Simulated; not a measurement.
## Charge state 0 of Si_Cd in CdS (F-43m)

Aim: the structure, spin and electronic states of Si_Cd in CdS (F-43m) with charge 0. The model is a cell of 54 host atoms with 1 Cd taken out and 1 Si put in.

Main program and level: unnamed code; plane-wave PAW DFT, r2SCAN and PBEsol; relaxation and single points of a defect supercell.

## 1. Starting point

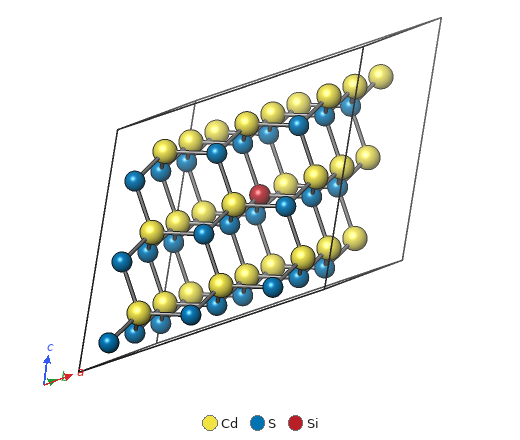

Start, viewed slightly off an axis; cadmium yellow, sulfur blue, silicon red.

The cell holds 54 atoms: 26 Cd, 27 S and 1 Si. Cell: a = 12.471 Å, b = 12.471 Å, c = 12.471 Å, α = 60.0°, β = 60.0°, γ = 60.0°. It derives from CdS (space group F-43m). Nearest the centre at fractional (0.667, 0.333, 0.667): Si47 at 0.00 Å, S40 at 2.55 Å, S28 at 2.55 Å, S22 at 2.55 Å, S24 at 2.55 Å, Cd37 at 4.16 Å, Cd51 at 4.16 Å, Cd45 at 4.16 Å.

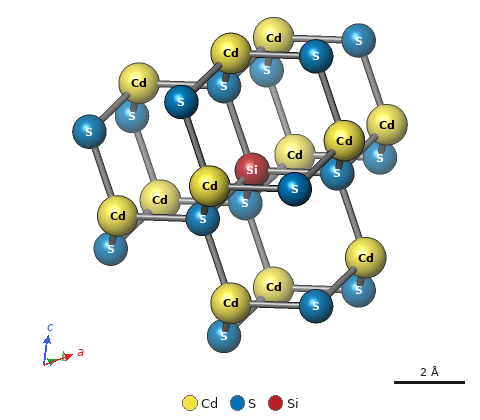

The atoms within 5 Å of the centre.

As a file:

```xyz
54
Lattice="0.0000 8.8180 8.8180 8.8180 0.0000 8.8180 8.8180 8.8180 0.0000" Properties=species:S:1:pos:R:3 pbc="T T T"
Cd    0.0000    0.0000    0.0000
S     4.4090    4.4090    4.4090
Cd    2.9393    2.9393    0.0000
S     7.3484    7.3484    4.4090
Cd    5.8787    5.8787    0.0000
S    10.2877   10.2877    4.4090
Cd    2.9393    0.0000    2.9393
S     7.3484    4.4090    7.3484
Cd    5.8787    2.9393    2.9393
S    10.2877    7.3484    7.3484
Cd    8.8180    5.8787    2.9393
S    13.2270   10.2877    7.3484
Cd    5.8787    0.0000    5.8787
S    10.2877    4.4090   10.2877
Cd    8.8180    2.9393    5.8787
S    13.2270    7.3484   10.2877
Cd   11.7574    5.8787    5.8787
S    16.1664   10.2877   10.2877
Cd    0.0000    2.9393    2.9393
S     4.4090    7.3484    7.3484
Cd    2.9393    5.8787    2.9393
S     7.3484   10.2877    7.3484
Cd    5.8787    8.8180    2.9393
S    10.2877   13.2270    7.3484
Cd    2.9393    2.9393    5.8787
S     7.3484    7.3484   10.2877
Cd    5.8787    5.8787    5.8787
S    10.2877   10.2877   10.2877
Cd    8.8180    8.8180    5.8787
S    13.2270   13.2270   10.2877
Cd    5.8787    2.9393    8.8180
S    10.2877    7.3484   13.2270
Cd    8.8180    5.8787    8.8180
S    13.2270   10.2877   13.2270
Cd   11.7574    8.8180    8.8180
S    16.1664   13.2270   13.2270
Cd    0.0000    5.8787    5.8787
S     4.4090   10.2877   10.2877
Cd    2.9393    8.8180    5.8787
S     7.3484   13.2270   10.2877
Cd    5.8787   11.7574    5.8787
S    10.2877   16.1664   10.2877
Cd    2.9393    5.8787    8.8180
S     7.3484   10.2877   13.2270
Cd    5.8787    8.8180    8.8180
S    10.2877   13.2270   13.2270
Si    8.8180   11.7574    8.8180
S    13.2270   16.1664   13.2270
Cd    5.8787    5.8787   11.7574
S    10.2877   10.2877   16.1664
Cd    8.8180    8.8180   11.7574
S    13.2270   13.2270   16.1664
Cd   11.7574   11.7574   11.7574
S    16.1664   16.1664   16.1664
```

Known beforehand: the electronic dielectric constant, 6.49, and the static one, 10.34, computed on the host (DFPT, PBEsol, on the r2SCAN cell), and a cell off the functional's own equilibrium shifts the ionic part.

The cell's shortest repeat is 12.5 Å.

## 2. Geometry, r2SCAN

Random displacements of about 0.05 Å break the site symmetry at the start, so that the relaxation can reach a distorted minimum if there is one. Forces are taken at one point at (¼, ¼, ¼).

File q0.relax/input.yaml:

```yaml
crystal:
  lattice:
    - [0.0, 2.93934313, 2.93934313]
    - [2.93934313, 0.0, 2.93934313]
    - [2.93934313, 2.93934313, 0.0]
  atoms:
    - { symbol: Cd, position: [0.0, 0.0, 0.0] }
    - { symbol: S, position: [0.75, 0.75, 0.75] }
  supercell: [3, 3, 3]
  defects: [{ substitution: { at: 46, symbol: Si } }]
basis:
  ecutwfc: 500
  xc_grid: 2
hamiltonian:
  xc: r2scan
  pseudopotentials: { kind: paw, paw: { folder: soft_1 } }
kpoints:
  mp_grid: { grid: [1, 1, 1], shift: [0.25, 0.25, 0.25] }
scf:
  occupations: { method: fixed }
  max_iter: 60
output:
  forces: true
  charged_corrections: { epsilon: 6.49, static_epsilon: 10.34 }
relax:
  f_tol: 0.02
  max_steps: 80
  random_displacement: { amplitude: 0.05, seed: 9886 }
checkpoint:
  write: "../q0.relax.run"
  compress: false
  write_wavefunctions: true
  write_every: 100000
```

On the command line:

```bash
> dft run input.yaml --threads 4 --pin off --max-ram 15073MiB --backend cpu --events-out ev --progress --plain --runs-dir out
```

Numbers of over 12 decimals in the logs are rounded to 6 here.

What it wrote:

```text
[... repeated set-up lines and file paths are left out, and long positions are rounded to six places ...]
Engine: dft, aarch64-unknown-linux-gnu
Pseudopotentials: kind: paw
Pseudopotential: Cd, paw, valence charge 20, recommended cutoff 500 eV (meta_gga), soft_1/Cd.paw
Pseudopotential: S, paw, valence charge 6, recommended cutoff 500 eV (meta_gga), soft_1/S.paw
Pseudopotential: Si, paw, valence charge 4, recommended cutoff 500 eV (meta_gga), soft_1/Si.paw
Functional definition: r2SCAN
  parameter k0 = 0.174
  parameter k1 = 0.065
  parameter a1 = 4.9479
  exchange = r2scan_x(k0 = k0, k1 = k1, a1 = a1)
  correlation = r2scan_c
Crystal: 54 atoms, lattice volume = 1371.338 Å³
Basis set: ecut = 500 eV, 34717 PW (Γ), exchange–correlation on 192×192×192 points (8 copies of the dense FFT grid, shifted against one another)
Bands: 412, of which v1, the nominal top of the filled ones, is band 343 counted from 1 (342 counted from 0)
Symmetry: 1 space group operations
k-points: 1
Non-local potential: Cd, projectors of the file, l = 0: 3, l = 1: 2, l = 2: 2, l = 3: 1
Non-local potential: S, projectors of the file, l = 0: 2, l = 1: 2, l = 2: 1
Non-local potential: Si, projectors of the file, l = 0: 2, l = 1: 2, l = 2: 1
PAW form: soft (Blöchl's): semilocal exchange-correlation on the pseudo side does not see the compensation charge
PAW frozen core: Cd, regenerated for the run's functional (the file was generated under x = pbe(κ = 0.804, μ = 0.219515), c = pbe(β = 0.066725))
PAW frozen core: S, regenerated for the run's functional (the file was generated under x = pbe(κ = 0.804, μ = 0.219515), c = pbe(β = 0.066725))
PAW frozen core: Si, regenerated for the run's functional (the file was generated under x = pbe(κ = 0.804, μ = 0.219515), c = pbe(β = 0.066725))
PAW one-centre angular grid: Cd, 590 points (default); XC on 160 Gauss nodes
PAW one-centre angular grid: S, 302 points (default); XC on 160 Gauss nodes
PAW one-centre angular grid: Si, 302 points (default); XC on 160 Gauss nodes
Initial density: superposition of atomic densities (chi_scale 0.1, normalization cell, long waves kept (reshape's long-wave potential 0.13 eV rms))
Initial wavefunctions: pseudopotential atomic-orbital guess
Functional: x = r2scan, c = r2scan; τ floored in thin density (d = 2e-4 eV/Å³)
iter 1 solved again at ethr=2.04e-3 eV; its pass at ethr=3.10e-3 eV (dr2=1.40e1 eV) is discarded
SCF iter   1: F=—  HF=-240109.718375 eV  |F-HF|=—  |Δ(HF+E_count)|=         —  Δρ=3.19e-2  dr2=1.39e1  dr2_τ=4.42e-1  ethr=2.04e-3  ⟨swp⟩=1.0  Hψ=1650  notcnv=0  defer=61
preconditioner: auto → Resta (q_TF=auto, 2.431 Å⁻¹)  ε∞=4.2  [insulator: Δε(μ)=0.678 eV  Ē_g=12.173 eV  n_scr=330 (ndim 8)  ℏωp=21.9 eV  f_vac=0.071  ε∞_Penn≈4.2]
SCF iter   2: F=—  HF=-240108.622740 eV  |F-HF|=—  |Δ(HF+E_count)|=    1.10e0  Δρ=1.59e-2  dr2=2.95e0  dr2_τ=2.47e-1  ethr=2.02e-3  ⟨swp⟩=4.0  Hψ=1055  notcnv=0  defer=65
SCF iter   3: F=—  HF=-240109.162860 eV  |F-HF|=—  |Δ(HF+E_count)|=   5.40e-1  Δρ=5.56e-3  dr2=4.00e-1  dr2_τ=9.65e-3  ethr=4.30e-4  ⟨swp⟩=2.0  Hψ=504  notcnv=0  defer=67
SCF iter   4: F=—  HF=-240109.221032 eV  |F-HF|=—  |Δ(HF+E_count)|=   5.82e-2  Δρ=9.95e-4  dr2=1.55e-2  dr2_τ=9.65e-4  ethr=5.83e-5  ⟨swp⟩=4.0  Hψ=694  notcnv=0  defer=67
SCF iter   5: F=—  HF=-240109.226809 eV  |F-HF|=—  |Δ(HF+E_count)|=   5.78e-3  Δρ=3.51e-4  dr2=2.19e-3  dr2_τ=1.07e-4  ethr=2.26e-6  ⟨swp⟩=2.0  Hψ=560  notcnv=0  defer=67
SCF iter   6: F=—  HF=-240109.226900 eV  |F-HF|=—  |Δ(HF+E_count)|=   9.10e-5  Δρ=1.15e-4  dr2=1.98e-4  dr2_τ=1.14e-5  ethr=3.20e-7  ⟨swp⟩=2.0  Hψ=653  notcnv=0  defer=67
SCF iter   7: F=—  HF=-240109.226953 eV  |F-HF|=—  |Δ(HF+E_count)|=   5.33e-5  Δρ=2.61e-5  dr2=1.34e-5  dr2_τ=1.45e-6  ethr=2.89e-8  ⟨swp⟩=2.0  Hψ=665  notcnv=0  defer=67
SCF iter   8: F=-240109.226957 eV  HF=-240109.226957 eV  |F-HF|=1.77e-7  |Δ(HF+E_count)|=   3.44e-6  Δρ=8.62e-6  dr2=1.12e-6  dr2_τ=7.10e-8  ethr=1.46e-9  ⟨swp⟩=4.0  Hψ=1326  notcnv=0
SCF 1 converged in 8 iterations: F = -240109.226957 eV  dr2 = 1.12e-6
  greatest PAW one-centre occupation: 1.002 electrons in one spin orbital (limit 2), on the Cd atom at site 10 (counted from 0), in its partial waves of l = 0
relax step   1: F+E_penalty+E_count = -240109.22695694 eV  Δ(F+E_penalty+E_count) = +0.000e0 eV  max|allowed force component| = 5.763e-1 eV/Å  Δτ_max = 0.0000 Å  (8 SCF iters, dr2 threshold 1.00e-5 eV, accepted)
[... the SCF cycles and remarks between the steps are left out from here to the last step ...]
relax step   2: F+E_penalty+E_count = -240109.66521120 eV  Δ(F+E_penalty+E_count) = -4.383e-1 eV  max|allowed force component| = 3.619e-1 eV/Å  Δτ_max = 0.1167 Å  (7 SCF iters, dr2 threshold 2.08e-5 eV, accepted)
relax step   3: F+E_penalty+E_count = -240109.77708911 eV  Δ(F+E_penalty+E_count) = -1.119e-1 eV  max|allowed force component| = 2.388e-1 eV/Å  Δτ_max = 0.1277 Å  (6 SCF iters, dr2 threshold 8.18e-6 eV, accepted)
relax step   4: F+E_penalty+E_count = -240109.94441410 eV  Δ(F+E_penalty+E_count) = -1.673e-1 eV  max|allowed force component| = 4.178e-1 eV/Å  Δτ_max = 0.1953 Å  (6 SCF iters, dr2 threshold 2.25e-5 eV, accepted)
relax step   5: F+E_penalty+E_count = -240109.92655430 eV  Δ(F+E_penalty+E_count) = +1.786e-2 eV  max|allowed force component| = 7.756e-1 eV/Å  Δτ_max = 0.1965 Å  (6 SCF iters, dr2 threshold 7.60e-5 eV, rejected (line search))
relax step   6: F+E_penalty+E_count = -240110.07253466 eV  Δ(F+E_penalty+E_count) = -1.281e-1 eV  max|allowed force component| = 2.303e-1 eV/Å  Δτ_max = 0.0945 Å  (8 SCF iters, accepted)
relax step   7: F+E_penalty+E_count = -240110.12223644 eV  Δ(F+E_penalty+E_count) = -4.970e-2 eV  max|allowed force component| = 8.709e-2 eV/Å  Δτ_max = 0.0834 Å  (6 SCF iters, dr2 threshold 1.61e-5 eV, accepted)
relax step   8: F+E_penalty+E_count = -240110.13074905 eV  Δ(F+E_penalty+E_count) = -8.513e-3 eV  max|allowed force component| = 4.064e-2 eV/Å  Δτ_max = 0.0254 Å  (6 SCF iters, dr2 threshold 1.08e-6 eV, accepted)
relax step   9: F+E_penalty+E_count = -240110.13139234 eV  Δ(F+E_penalty+E_count) = -6.433e-4 eV  max|allowed force component| = 4.590e-2 eV/Å  Δτ_max = 0.0181 Å  (7 SCF iters, accepted)
relax step  10: F+E_penalty+E_count = -240110.13250828 eV  Δ(F+E_penalty+E_count) = -1.116e-3 eV  max|allowed force component| = 1.327e-2 eV/Å  Δτ_max = 0.0097 Å  (6 SCF iters, dr2 threshold 4.59e-7 eV, accepted)
iter 1 solved again at ethr=6.83e-12 eV; its pass at ethr=3.10e-3 eV (dr2=4.69e-8 eV) is discarded
SCF iter   1: F=—  HF=-240110.132508 eV  |F-HF|=—  |Δ(HF+E_count)|=         —  Δρ=1.38e-6  dr2=4.72e-8  dr2_τ=1.62e-9  ethr=6.83e-12  ⟨swp⟩=1.0  Hψ=1077  notcnv=0  defer=64
SCF iter   2: F=-240110.132508 eV  HF=-240110.132508 eV  |F-HF|=1.75e-9  |Δ(HF+E_count)|=   6.02e-9  Δρ=6.83e-7  dr2=1.52e-8  dr2_τ=3.34e-10  ethr=6.83e-12  ⟨swp⟩=3.0  Hψ=998  notcnv=0
SCF 11 converged in 2 iterations: F = -240110.132508 eV  dr2 = 1.52e-8
relax step  11: F+E_penalty+E_count = -240110.13250829 eV  Δ(F+E_penalty+E_count) = -1.094e-8 eV  max|allowed force component| = 1.327e-2 eV/Å  Δτ_max = 0.0000 Å  (2 SCF iters, accepted)
NSCF: frozen V_eff on 1 k-points
the band table was solved once a step of the walk had ended and its energy, with any forces and stress, was formed, with the checks that follow a solve (1700 applications of the Hamiltonian). They found nothing against the state; [...]
iter 1 solved again at ethr=2.24e-12 eV; its pass at ethr=3.10e-3 eV (dr2=1.54e-8 eV) is discarded
SCF iter   1: F=—  HF=-240110.132508 eV  |F-HF|=—  |Δ(HF+E_count)|=         —  Δρ=6.82e-7  dr2=1.52e-8  dr2_τ=3.33e-10  ethr=2.24e-12  ⟨swp⟩=2.0  Hψ=1344  notcnv=0
SCF iter   2: F=-240110.132508 eV  HF=-240110.132508 eV  |F-HF|=2.04e-10  |Δ(HF+E_count)|=  5.24e-10  Δρ=4.55e-7  dr2=6.95e-9  dr2_τ=9.28e-11  ethr=2.21e-12  ⟨swp⟩=2.0  Hψ=759  notcnv=0
SCF 12 converged in 2 iterations: F = -240110.132508 eV  dr2 = 6.95e-9
NSCF: frozen V_eff on 1 k-points
the band table was solved once a step of the walk had ended and its energy, with any forces and stress, was formed, with the checks that follow a solve (1181 applications of the Hamiltonian). They found nothing against the state; [...]
SCF converged after 2 iterations
Free energy (F): -240110.132508 eV
Harris-Foulkes:  -240110.132508 eV  (|F-HF|=2.04e-10)
Internal energy: -240110.132508 eV  (E = F + TS)
E sigma→0 (E₀):  -240110.132508 eV
Fermi energy:    7.982684 eV
--- Per-component energies (eV) ---
  E_band       = -14123.377913
  E_kinetic    = 14337.320220
  E_local      = -107608.212139  (includes V_loc(G=0)·N_el)
  E_nonlocal   = 4109.719859
  E_hartree    = 48979.780886
  E_xc         = -6177.355395
  E_vxc        = -8080.062412  (∫ρ·V_xc dr)
  E_paw        = -124349.453688  (= ΣΔE_a)
  E_vpaw       = -15344.347493  (= ΣTr[D̂ρ^β])
  E_aug_tail   = 0.000391  (compensation charges beyond the density's cutoff)
  E_vtau       = 502.642102  (kinetic-family band-sum trace: ∫τ·v_τ [+ j·A + Jᵃ·Aᵃ] dr)
  E_ewald      = -69384.208624
  E_core_change = -17.724018  (= ΣΔE_core)
  E_smearing   = -0.000000  (= −TS)
  E_closure    = 0.000000  (closes the sum)
  Σ components = -240110.132508   (vs F -240110.132508, Δ=0.00e0)
--- Forces (eV/Å), atoms counted from 1 ---
  atom   1  Cd     0.00006600    -0.00118596     0.00009511
  atom   2  S     -0.00007307     0.00136352    -0.00050175
  [... 19 atoms left out ...]
  atom  22  S      0.00242311     0.00310511     0.00205478
  [... 1 atom left out ...]
  atom  24  S      0.00612150     0.00687912    -0.00611638
  atom  25  Cd    -0.00155977    -0.00043153     0.00206279
  [... 2 atoms left out ...]
  atom  28  S      0.00516013    -0.00372299     0.00437051
  [... 8 atoms left out ...]
  atom  37  Cd    -0.00170726    -0.00191885     0.00279507
  [... 2 atoms left out ...]
  atom  40  S     -0.00590664     0.00644737     0.00641487
  atom  41  Cd     0.00138486    -0.00099341     0.00115484
  [... 1 atom left out ...]
  atom  43  Cd     0.00103547     0.00160102     0.00202010
  [... 3 atoms left out ...]
  atom  47  Si    -0.01146832    -0.01317588    -0.01110921
  [... 5 atoms left out ...]
  atom  53  Cd     0.00090671     0.00223677     0.00132462
  [... 1 atom left out ...]
  max |Σ_I F_I| component: 5.08e-3 eV/Å
--- Band table (eV) ---
  k-point 0: bands = ["-97.9449", "-97.9448", "-97.9448", "-97.9377", [... 404 left out ...] "13.7794", "13.7796", "13.7934", "13.8333"]
--- Relaxed structure (11 steps of the walk, 10 accepted, 0 SCFs on fresh bases) ---
  F+E_penalty+E_count = -240110.13250829 eV   max|allowed force component| = 1.327e-2 eV/Å
  atoms:
    - { symbol: Cd, position: [0.000825, -0.000879, 0.000687] }
    - { symbol: S, position: [0.249954, 0.251192, 0.249757] }
    [... 19 atoms left out ...]
    - { symbol: S, position: [0.595678, 0.263389, 0.595477] }
    [... 1 atom left out ...]
    - { symbol: S, position: [0.594570, 0.262257, 0.882097] }
    - { symbol: Cd, position: [0.330927, 0.335546, -0.001291] }
    [... 2 atoms left out ...]
    - { symbol: S, position: [0.594556, 0.549994, 0.594436] }
    [... 8 atoms left out ...]
    - { symbol: Cd, position: [0.667886, -0.001438, -0.001201] }
    [... 2 atoms left out ...]
    - { symbol: S, position: [0.882245, 0.262291, 0.594440] }
    - { symbol: Cd, position: [0.668851, -0.002051, 0.668716] }
    [... 1 atom left out ...]
    - { symbol: Cd, position: [0.667775, 0.335440, -0.001662] }
    [... 3 atoms left out ...]
    - { symbol: Si, position: [0.667007, 0.334727, 0.666863] }
    [... 5 atoms left out ...]
    - { symbol: Cd, position: [0.667784, 0.666214, 0.667658] }
    [... 1 atom left out ...]
```

The job ended after 6.3 min (4 threads of Arm Neoverse V2, shared host; peak memory 4.4 GiB; 25 min of CPU time).

The steps of the relaxation:

```csv
step,energy less that of the first step (eV),largest force component (eV/Å)
1,0.0000,0.5763
2,-0.4383,0.3619
3,-0.5501,0.2388
4,-0.7175,0.4178
5,-0.6996,0.7756
6,-0.8456,0.2303
7,-0.8953,0.0871
8,-0.9038,0.0406
9,-0.9044,0.0459
10,-0.9056,0.0133
11,-0.9056,0.0133
```

Relaxation step 5 was tried and not accepted.

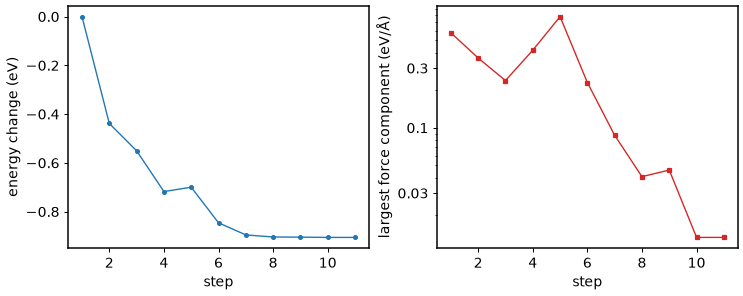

Energy and largest force along the relaxation.

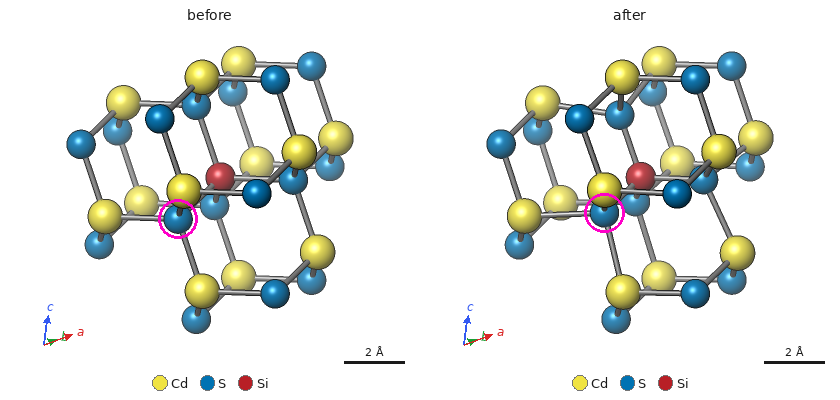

Before and after: the atoms that start within 5 Å of the centre. S22, which moves most, is ringed if it is among them.

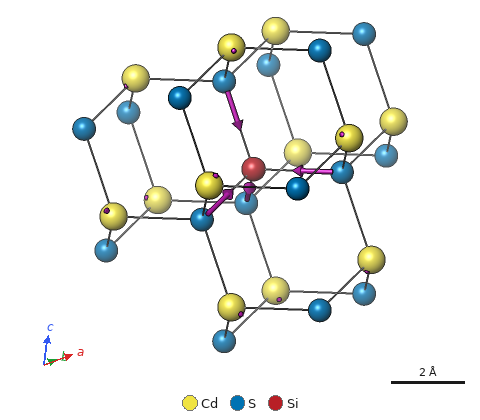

Displacements in the relaxation from the typed sites near the centre, exaggerated, the mean shift taken out; the longest in the cell stands for 0.38 Å.

The atoms that moved most (Å, from the sites as typed, ahead of the random displacement, the mean shift of all atoms taken out):

```csv
atom,dx,dy,dz,length
S22,0.220,0.220,0.221,0.381
S24,-0.202,-0.202,0.201,0.349
S40,0.201,-0.202,-0.201,0.349
S28,-0.201,0.201,-0.201,0.348
Cd45,-0.006,-0.006,0.041,0.042
Cd41,-0.005,0.041,-0.005,0.042
Cd29,0.040,-0.006,-0.005,0.041
Cd35,0.003,-0.008,-0.029,0.030
```

The largest force component ends at 0.0133 eV/Å, within the tolerance of 0.02 eV/Å. The energy fell by 0.91 eV, counted from the randomly displaced start.

Neighbours of Si47 at the end:

```csv
atom,distance (Å)
S22,2.180
S24,2.192
S40,2.192
S28,2.192
Cd43,4.143
Cd53,4.144
Cd11,4.144
Cd51,4.164
Cd35,4.165
Cd5,4.165
Cd25,4.165
Cd9,4.165
Cd37,4.166
Cd41,4.177
Cd29,4.177
Cd45,4.178
```

(Part 1 of 2 ends here.)

[Logs are printed without paths, hosts, clocks, repeated set-up lines and the standing remarks that a program may print on its own settings, such as how far it seeks lower states.]

[Hosts, paths, dates, database ids (printed as entryN), source tags and the programs' standing remarks are cut or masked in the printed files.]

[A defect's name tells the site on which it was built; relaxed atoms can leave that site.]

[For some hosts the program warned that the k-mesh of the response run may be too coarse for force constants and the static dielectric constant; such warnings are not shown here.]
